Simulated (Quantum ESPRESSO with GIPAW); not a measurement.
# ¹²⁵Te powder pattern of TeO₂ at rest

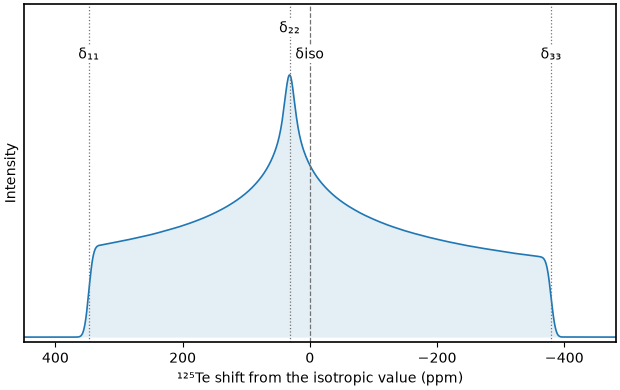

TeO₂ in the tetragonal space group P4₁2₁2. The magnetic shielding tensors come from a GIPAW calculation (PBEsol, Quantum ESPRESSO), after atoms and cell had been relaxed. The plot shows what the Te site would give in a powder that doesn't spin, from the shielding tensor alone; couplings to other nuclei are left out, and 13 ppm of broadening is added. No reference line is used, so all values count from the isotropic shift.

Each Te atom has four O at 1.94 to 2.14 Å. The pattern's two ends give δ₁₁ = 347.5 ppm and δ₃₃ = −379.3 ppm, its peak δ₂₂ = 31.8 ppm. The span is 726.8 ppm. Fast spinning at the magic angle would gather all this into one line at zero, the mean of the three. Spin–orbit coupling, which Te would call for, is left out.

Wall times in the study that this comes from, which may hold more runs than are used here (PBEsol, TeO2, 12 atoms, k-mesh 6×6×4, cutoff 55 Ry), all on 4 MPI ranks of Arm Neoverse V1, shared host:

| program | run | wall time |
| --- | --- | --- |
| Quantum ESPRESSO's pw.x | SCF | 2.8 min |
| Quantum ESPRESSO's gipaw.x | NMR shieldings | 20 min |

Each time is that of one step. Some steps read the files of earlier runs, which need not all be listed here.

[This study's Quantum ESPRESSO runs used a patched development version (8.0dev).]
